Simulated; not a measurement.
# SrCl₂: Seebeck coefficient against doping

SrCl₂ (space group Fm3̄m, No. 225); a = 6.799 Å. Bands from the unnamed code (LDA, 14 × 14 × 14 k-points) were interpolated to a fine mesh. Transport follows from them with one relaxation time τ for all states and with bands that stay as they are when carriers are added. The run uses the measured cell.

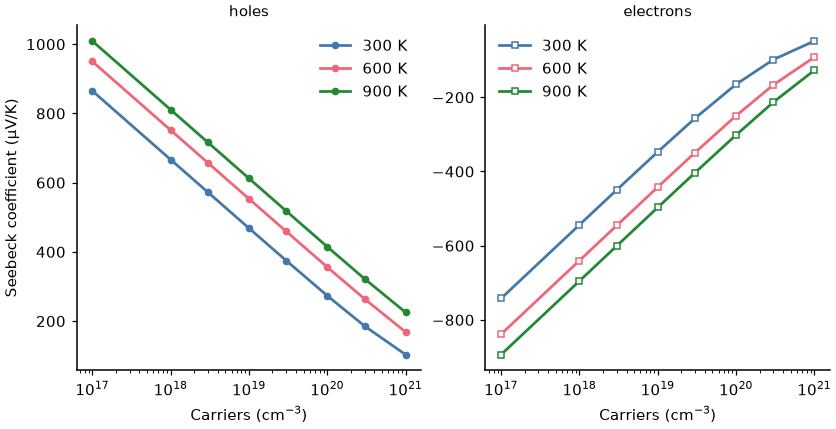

With 10²⁰ carriers per cm³ at 300 K, holes give 274 µV/K and electrons −165 µV/K. The density-of-states masses at 300 K, all valleys counted, are 3.5 m_e for holes and 1.5 m_e for electrons; the heavier side has the larger |S|. Between 10¹⁸ and 10¹⁹ cm⁻³ |S| of electrons falls by 197 µV/K, close to (k_B/e) ln 10 = 198 µV/K, the step per tenfold doping when carriers are few enough for Boltzmann statistics. From 10²⁰ to 10²¹ cm⁻³ |S| of electrons falls by only 117 µV/K; at the heavier doping the Fermi level lies 0.23 eV inside the band. Heating from 300 to 900 K raises |S| at every doping shown. A crystal with so wide a gap can hardly be doped like this; the curves show what its bands alone would give.

Unless a measurement is named, the values are calculated.

Wall times in the study that this comes from, which may hold more runs than are used here (unnamed code, LDA, SrCl2, 3 atoms, k-mesh 6×6×6, cutoff 420 eV), all on 4 threads of Arm Neoverse N1, shared host:

| run | dense mesh | runs | wall time |
| --- | --- | --- | --- |
| SCF | – | 2 | 0.82 to 1.1 s each |
| SCF, dense-mesh levels and bands, from a saved state | 14×14×14 | 1 | 4.2 s |
| SCF and states at listed k-points, from a saved state | – | 1 | 5 s |
